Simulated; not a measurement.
# BeLi+ (singlet): one geometry, many settings at distance Li1–Be2 = 3.127 Å

Aim: run BeLi+ (singlet) at one geometry under a spread of methods and options, and see what each costs and gives.

Program: an electronic-structure code, Gaussian basis. Level of theory: the settings change from run to run. These are calculated values, not measurements.

30 further runs of the same task are left out: 3 for a known fault of the program, 23 that didn't finish, 4 set aside as unsound or not needed.

## (1) What is computed

The geometry derives from a PBE0/def2-TZVP stationary point (not a proven minimum). One bond is set to the value named and the two fragments are kept rigid.

2 atoms, charge 1, spin multiplicity 1.

Atoms are counted from 1 here; the program's logs count them from 0.

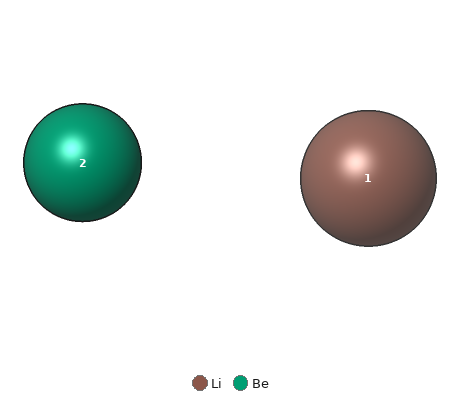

The structure; lithium brown, beryllium teal; atoms are numbered from 1 in the order of the file.

Coordinates:

```
Li    0.0000    0.0000    0.0000
Be    0.0000    0.0000    3.1270
```

## (2) BCCD on RHF/aug-cc-pVDZ

in.yaml reads:

```yaml
crystal:
  periodic: [false, false, false]
  atoms:
    - {symbol: Li, position_ang: [0.000000, 0.000000, 0.000000]}
    - {symbol: Be, position_ang: [0.000000, 0.000000, 3.127000]}
basis:
  gaussian: {orbitals: aug-cc-pVDZ}
total_charge: 1
magnetization: {spin_polarized: false}
correlation: {method: bccd, electrons: outside_noble_gas}
```

On the command line:

```bash
dft run in.yaml --threads 1 --pin off --events-out ev --progress --plain --max-ram 2393MiB
```

What it wrote:

```text
Functional definition: HF
  name "HF"
  cite "Fock, Z. Phys. 61, 126 (1930) doi:10.1007/BF01340294"
  parent pbe
  exchange = exact_x
  correlation = 0
408 factors; integrals over basis functions are off by at most 5.4e-4 eV
mean field evaluation 1: about -593.8559 eV, gradient 2.7e0 eV
mean field evaluation 2: about -593.8574 eV, gradient 2.7e0 eV
mean field evaluation 4: about -593.9616 eV, gradient 7.4e-2 eV
mean field evaluation 8: about -593.9615 eV, gradient 6.0e-7 eV
mean field evaluation 16: about -592.0220 eV, gradient 1.2e1 eV
mean field evaluation 32: about -578.5709 eV, gradient 2.1e-2 eV
mean field -593.96150287 eV, -21.8276826290 hartree, gradient 3.2e-6 eV, S^2 0.000000; 1 other end points of the search recorded, 0 dependent functions left out; unrestricted orbitals would lower it
2 core orbitals not correlated: weight in the atoms' cores, before any rotation towards them, 1.000 or more for the frozen orbitals, at most 0.000 for the correlated occupied ones
reference -593.96150287 eV, -21.8276826290 hartree; 1, 1 occupied and 43, 43 virtual orbitals, 408 factors
second order -0.68453279 eV of doubles, -0.00000000 eV of singles
cycle   1  -0.92030607 eV  change   -2.4e-1 eV  update   7.1e-2
cycle   2  -1.13400087 eV  change   -2.1e-1 eV  update   3.8e-2
cycle   3  -1.14499541 eV  change   -1.1e-2 eV  update   7.2e-3
cycle   4  -1.14874922 eV  change   -3.8e-3 eV  update   2.5e-3
cycle   5  -1.14886534 eV  change   -1.2e-4 eV  update   1.1e-3
cycle   6  -1.14798203 eV  change    8.8e-4 eV  update   3.5e-4
cycle   7  -1.14817201 eV  change   -1.9e-4 eV  update   1.5e-4
cycle   8  -1.14826366 eV  change   -9.2e-5 eV  update   4.6e-5
cycle   9  -1.14820639 eV  change    5.7e-5 eV  update   1.4e-5
cycle  10  -1.14822134 eV  change   -1.5e-5 eV  update   4.2e-6
cycle  11  -1.14822014 eV  change    1.2e-6 eV  update   1.1e-6
Total energy: -595.10972302 eV, -21.8698789410 hartree
```

Run time: 0.6 s. Hardware: 1 thread of Arm Neoverse N1, shared host.

From the report: correlation -1.1482 eV; largest double amplitude 0.10.

## (3) HF/def2-TZVP

in.yaml reads:

```yaml
crystal:
  periodic: [false, false, false]
  atoms:
    - {symbol: Li, position_ang: [0.000000, 0.000000, 0.000000]}
    - {symbol: Be, position_ang: [0.000000, 0.000000, 3.127000]}
basis:
  gaussian: {orbitals: def2-TZVP}
total_charge: 1
magnetization: {spin_polarized: false}
hamiltonian: {xc: hf}
scf: {lower_state_search: light}
output: {forces: true, orbitals: {seedname: orbitals}}
```

Launched as before.

What it wrote:

```text
Functional definition: HF
  name "HF"
  cite "Fock, Z. Phys. 61, 126 (1930) doi:10.1007/BF01340294"
  parent pbe
  exchange = exact_x
  correlation = 0
309 factors; integrals over basis functions are off by at most 2.1e-4 eV
mean field evaluation 1: about -593.8549 eV, gradient 3.0e0 eV
mean field evaluation 2: about -593.8551 eV, gradient 3.0e0 eV
mean field evaluation 4: about -593.9570 eV, gradient 1.0e-1 eV
mean field evaluation 8: about -593.9570 eV, gradient 4.0e-6 eV
mean field -593.95701722 eV, -21.8275177844 hartree, gradient 4.3e-6 eV, S^2 0.000000; 0 other end points of the search recorded, 0 dependent functions left out
the calculation of the forces begins
reference -593.95701722 eV, -21.8275177844 hartree; 3, 3 occupied and 30, 30 virtual orbitals, 309 factors
Total energy: -593.95701722 eV, -21.8275177844 hartree
Atom 0 at     0.000000     0.000000     0.000000 Å, force    -0.000000     0.000000     0.318438 eV/Å
Atom 1 at     0.000000     0.000000     3.127000 Å, force     0.000000     0.000000    -0.318438 eV/Å
Dipole moment:     0.000000     0.000000    -1.046822 e Å
```

Run time: 0.18 s. Hardware: 1 thread of Arm Neoverse N1, shared host.

## (4) HF/6-31G*

in.yaml reads:

```yaml
crystal:
  periodic: [false, false, false]
  atoms:
    - {symbol: Li, position_ang: [0.000000, 0.000000, 0.000000]}
    - {symbol: Be, position_ang: [0.000000, 0.000000, 3.127000]}
basis:
  gaussian: {orbitals: "6-31G*"}
total_charge: 1
magnetization: {spin_polarized: true, initial_magnetization: 0}
hamiltonian: {xc: hf}
output: {forces: true, orbitals: {seedname: orbitals}}
```

The command is unchanged.

What it wrote:

```text
Functional definition: HF
  name "HF"
  cite "Fock, Z. Phys. 61, 126 (1930) doi:10.1007/BF01340294"
  parent pbe
  exchange = exact_x
  correlation = 0
280 factors; integrals over basis functions are off by at most 5.1e-4 eV
mean field evaluation 1: about -593.7558 eV, gradient 2.0e0 eV
mean field evaluation 2: about -593.7575 eV, gradient 2.0e0 eV
mean field evaluation 4: about -593.8747 eV, gradient 6.6e-2 eV
mean field evaluation 8: about -593.8744 eV, gradient 2.7e-6 eV
mean field evaluation 16: about -593.9178 eV, gradient 1.0e-4 eV
mean field evaluation 32: about -591.5800 eV, gradient 6.4e0 eV
mean field evaluation 64: about -582.5553 eV, gradient 1.4e1 eV
mean field -593.91776706 eV, -21.8260753677 hartree, gradient 1.0e-5 eV, S^2 0.274527; 3 other end points of the search recorded, 0 dependent functions left out
the calculation of the forces begins
reference -593.91776706 eV, -21.8260753677 hartree; 3, 3 occupied and 27, 27 virtual orbitals, 280 factors
Total energy: -593.91776706 eV, -21.8260753677 hartree
Atom 0 at     0.000000     0.000000     0.000000 Å, force    -0.000000    -0.000000     0.319530 eV/Å
Atom 1 at     0.000000     0.000000     3.127000 Å, force    -0.000000     0.000000    -0.319530 eV/Å
Dipole moment:    -0.000000     0.000000    -1.091997 e Å
```

Wall time 0.3 s (1 thread of Arm Neoverse N1, shared host).

From the report: ⟨S²⟩ of the determinant 0.275 (pure singlet: 0.00).

## (5) CCSD(T)/x2c-TZVPPall

in.yaml reads:

```yaml
crystal:
  periodic: [false, false, false]
  atoms:
    - {symbol: Li, position_ang: [0.000000, 0.000000, 0.000000]}
    - {symbol: Be, position_ang: [0.000000, 0.000000, 3.127000]}
basis:
  gaussian: {orbitals: x2c-TZVPPall}
total_charge: 1
magnetization: {spin_polarized: true, initial_magnetization: 0}
hamiltonian: {xc: {name: B3LYP}}
correlation: {method: ccsd_t, electrons: all}
scf: {lower_state_search: off}
output: {forces: true}
```

Same command.

What it wrote:

```text
Functional definition: B3LYP
  name "B3LYP"
  cite "Stephens, Devlin, Chabalowski & Frisch, J. Phys. Chem. 98, 11623 (1994) doi:10.1021/j100096a001"
  cite "Becke, Phys. Rev. A 38, 3098 (1988) doi:10.1103/PhysRevA.38.3098"
  cite "Lee, Yang & Parr, Phys. Rev. B 37, 785 (1988) doi:10.1103/PhysRevB.37.785"
  cite "Vosko, Wilk & Nusair, Can. J. Phys. 58, 1200 (1980) doi:10.1139/p80-159"
  parameter a0 = 0.2
  parameter ax = 0.72
  parameter ac = 0.81
  exchange = (1 - a0 - ax)*slater_x + ax*b88_x + a0*exact_x
  correlation = (1 - ac)*vwn_rpa_c + ac*lyp_c
these checks for a lower state are left out or cut short: starts, cluster_reference, orbital_swaps, neighbouring_geometries, increment
305 factors; integrals over basis functions are off by at most 7.1e-4 eV
mean field evaluation 1: about -597.9452 eV, gradient 4.0e0 eV
mean field evaluation 2: about -597.9452 eV, gradient 4.0e0 eV
mean field evaluation 4: about -598.1610 eV, gradient 2.1e-1 eV
mean field evaluation 8: about -598.1614 eV, gradient 4.0e-3 eV
mean field -598.16144696 eV, -21.9820277273 hartree, gradient 2.1e-6 eV, S^2 0.000000; 0 other end points of the search recorded, 0 dependent functions left out
reference -593.97494227 eV, -21.8281765178 hartree; 3, 3 occupied and 35, 35 virtual orbitals, 305 factors
second order -2.30615223 eV of doubles, -0.06547920 eV of singles
cycle   1  -2.77969877 eV  change   -4.1e-1 eV  update   6.9e-2
cycle   2  -3.01720901 eV  change   -2.4e-1 eV  update   3.8e-2
cycle   3  -3.01475044 eV  change    2.5e-3 eV  update   8.0e-3
cycle   4  -3.01811410 eV  change   -3.4e-3 eV  update   3.1e-3
cycle   5  -3.02062923 eV  change   -2.5e-3 eV  update   1.4e-3
cycle   6  -3.01957307 eV  change    1.1e-3 eV  update   3.7e-4
cycle   7  -3.01954147 eV  change    3.2e-5 eV  update   1.5e-4
cycle   8  -3.01966242 eV  change   -1.2e-4 eV  update   5.4e-5
cycle   9  -3.01961793 eV  change    4.4e-5 eV  update   1.7e-5
cycle  10  -3.01962485 eV  change   -6.9e-6 eV  update   4.6e-6
cycle  11  -3.01962179 eV  change    3.1e-6 eV  update   1.5e-6
cycle  12  -3.01962248 eV  change   -6.9e-7 eV  update   3.7e-7
perturbative correction -0.00843912 eV, -0.0003101319 hartree
the calculation of the forces begins
mean field evaluation 16: about -593.9749 eV, gradient 6.8e0 eV
Total energy: -597.00300387 eV, -21.9394557291 hartree
Relativity: scalar
Atom 0 at     0.000000     0.000000     0.000000 Å, force    -0.000000    -0.000000     0.302503 eV/Å
Atom 1 at     0.000000     0.000000     3.127000 Å, force     0.000000     0.000000    -0.302503 eV/Å
Dipole moment:    -0.000000    -0.000000    -1.160684 e Å
Checks for a lower state left out: starts, cluster_reference, orbital_swaps, neighbouring_geometries, increment
```

Wall time 4 s (1 thread of Arm Neoverse N1, shared host).

From the report: ⟨S²⟩ of the determinant 0.000 (pure singlet: 0.00); correlation -3.0281 eV; T1 0.017; largest double amplitude 0.10. The orbitals are Kohn-Sham ones, so correlation energy and T1 don't compare with those on Hartree-Fock orbitals.

## (6) CCSD on UHF/def2-SVPD

in.yaml reads:

```yaml
crystal:
  periodic: [false, false, false]
  atoms:
    - {symbol: Li, position_ang: [0.000000, 0.000000, 0.000000]}
    - {symbol: Be, position_ang: [0.000000, 0.000000, 3.127000]}
basis:
  gaussian: {orbitals: def2-SVPD, fitting: {mean_field: def2-universal-jkfit}}
total_charge: 1
magnetization: {spin_polarized: true, initial_magnetization: 0}
correlation: {method: ccsd, electrons: outside_noble_gas, diis_vectors: 12}
scf: {lower_state_search: off}
```

Launched as before.

What it wrote:

```text
Functional definition: HF
  name "HF"
  cite "Fock, Z. Phys. 61, 126 (1930) doi:10.1007/BF01340294"
  parent pbe
  exchange = exact_x
  correlation = 0
these checks for a lower state are left out or cut short: stability, starts, cluster_reference, orbital_swaps, neighbouring_geometries, increment
102 factors; integrals over basis functions are off by at most 1.1e-1 eV
mean field evaluation 1: about -593.2590 eV, gradient 1.9e0 eV
mean field evaluation 2: about -593.3498 eV, gradient 6.0e-1 eV
mean field evaluation 4: about -593.3594 eV, gradient 3.3e-5 eV
mean field -593.35937706 eV, -21.8055549134 hartree, gradient 8.8e-7 eV, S^2 0.000000; 0 other end points of the search recorded, 0 dependent functions left out
2 core orbitals not correlated: weight in the atoms' cores, before any rotation towards them, 1.000 or more for the frozen orbitals, at most 0.000 for the correlated occupied ones
reference -593.35937706 eV, -21.8055549134 hartree; 1, 1 occupied and 21, 21 virtual orbitals, 102 factors
second order -0.56377535 eV of doubles, -0.00000000 eV of singles
cycle   1  -0.81559664 eV  change   -2.5e-1 eV  update   7.8e-2
cycle   2  -1.05339739 eV  change   -2.4e-1 eV  update   4.3e-2
cycle   3  -1.06382100 eV  change   -1.0e-2 eV  update   1.0e-2
cycle   4  -1.07114180 eV  change   -7.3e-3 eV  update   2.9e-3
cycle   5  -1.07166497 eV  change   -5.2e-4 eV  update   9.1e-4
cycle   6  -1.07018400 eV  change    1.5e-3 eV  update   3.7e-4
cycle   7  -1.07089253 eV  change   -7.1e-4 eV  update   1.5e-4
cycle   8  -1.07088200 eV  change    1.1e-5 eV  update   2.9e-5
cycle   9  -1.07082281 eV  change    5.9e-5 eV  update   1.1e-5
cycle  10  -1.07083586 eV  change   -1.3e-5 eV  update   3.3e-6
cycle  11  -1.07083796 eV  change   -2.1e-6 eV  update   5.9e-7
Total energy: -594.43021501 eV, -21.8449074825 hartree
Checks for a lower state left out: stability, starts, cluster_reference, orbital_swaps, neighbouring_geometries, increment
```

It took 0.27 s on 1 thread of Arm Neoverse N1, shared host.

From the report: ⟨S²⟩ of the determinant 0.000 (pure singlet: 0.00); correlation -1.0708 eV; T1 0.038; largest double amplitude 0.09.

(Part 1 of 2 ends here.)
